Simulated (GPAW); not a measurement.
System: SnAs.

Input file:

```
from ase.dft.bandgap import bandgap
from ase.io import read, write
from ase.units import Bohr
from gpaw import GPAW, setup_paths

setup_paths.insert(0, '.')

atoms = read('SnAs.xyz')

calc = GPAW(mode='lcao',
            h=0.18,
            basis='dzp',
            xc='GGA_X_PBEINT+GGA_C_PBEINT',
            kpts={'size': (8, 8, 8), 'gamma': True},
            occupations={'name': 'fermi-dirac', 'width': 0.05},
            convergence={'density': 1e-05, 'energy': 1e-05},
            maxiter=150,
            txt='gpaw.txt')
atoms.calc = calc
energy = atoms.get_potential_energy()
forces = atoms.get_forces()
calc.write('gs.gpw')
write('result.traj', atoms)
print(f'Energy: {energy:.6f} eV')
print('Forces (eV/A):')
print(forces.round(4))
print('Fermi level:', round(calc.get_fermi_level(), 4), 'eV')
print(f'Gap: {bandgap(calc)[0]:.4f} eV, direct: {bandgap(calc, direct=True)[0]:.4f} eV')

# fields on the real-space grid
write('density.cube', atoms, data=calc.get_pseudo_density() * Bohr**3)
write('potential.cube', atoms, data=calc.get_electrostatic_potential())

path = atoms.cell.bandpath('GXWKGLUWLK,UX', npoints=100, eps=1e-4)
bs_calc = calc.fixed_density(kpts=path, symmetry='off', txt='bands.txt')
bs = bs_calc.band_structure()
bs.write('bs.json')
print(f'Gap on the path: {bandgap(bs_calc)[0]:.4f} eV')
```

Launched as:

```sh
gpaw-setup -f GGA_X_PBEINT+GGA_C_PBEINT As Sn
OMP_NUM_THREADS=1 python run.py
```

Below, planes, directions and counts refer to the conventional cell (a = 5.68 Å, b = 5.68 Å, c = 5.68 Å, α = 90.00°, β = 90.00°, γ = 90.00°).

Space group Fm-3m.

Computed with GPAW Kohn-Sham DFT of a periodic cell, PBEint, PAW data sets made by gpaw-setup for the functional (GPAW).

Q: What can the converged valence pseudo-density tell about the bonding?

A: Sn–As (2.84 Å): ρ is about 0.29 e/Å³ halfway.

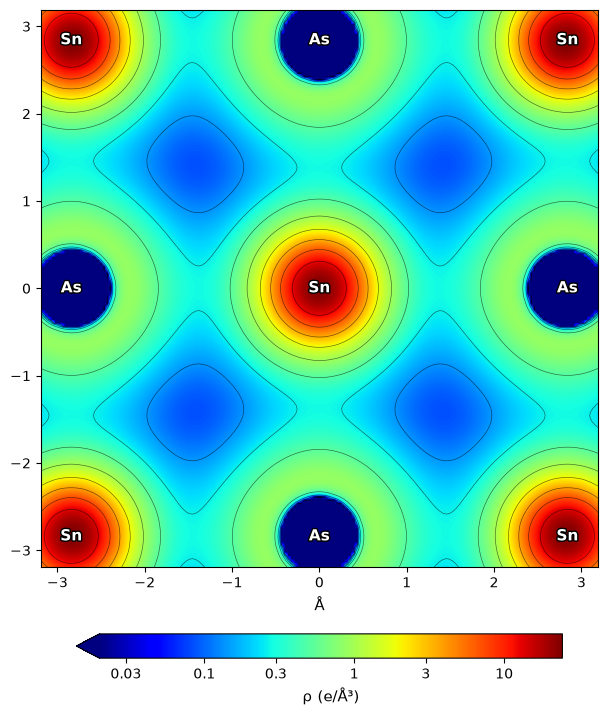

Computed valence pseudo-density on the (100) plane of the conventional cell. 

In a PAW calculation such maps are meaningful between the atoms, not at the nuclei.

The PBEint band structure behind this (2 atoms in its input) took 77 s on one thread of Arm Neoverse V1. The host was shared with other jobs.
